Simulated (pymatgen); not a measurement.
# KAuF₄ seen with X-rays and with neutrons

KAuF₄, tetragonal, space group I4/mcm (No. 140), a = 5.990 Å and c = 11.380 Å. The two patterns below are simulations from the same structure, for Cu Kα radiation (1.5418 Å) and neutrons of 1.622 Å (without magnetic scattering). The axis Q = 4π sin θ/λ doesn’t depend on the wavelength, so lines of the same planes stand at the same place.

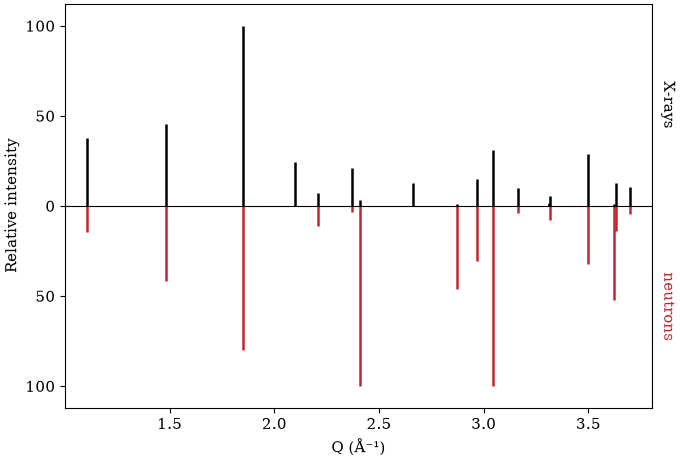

In the range that both cover, (112) (d = 3.398 Å) is the strongest line with X-rays and (211) (d = 2.607 Å) with neutrons. (211) goes from 3 % with X-rays to 100 % with neutrons. X-rays scatter from electrons, so Au with 79 of them outweighs F with 9, and the atoms' scattering falls off towards high Q. Neutrons scatter from nuclei, without such a fall-off, and with scattering lengths that have nothing to do with the number of electrons: 7.6 fm for Au, 3.7 fm for K and 5.7 fm for F. The X-ray pattern was computed with B factors of 0.6 to 1.2 Å², the neutron pattern with B factors of 1.2 to 1.9 Å². Both patterns are scaled to their strongest line in the range shown; lines under about 0.5 % are missing.

What the underlying runs cost (pymatgen, KAuF4), all on 1 thread of Arm Neoverse V1, shared host:

| run | wall time |
| --- | --- |
| X-ray powder pattern | 1.4 s |
| neutron powder pattern | 1.4 s |
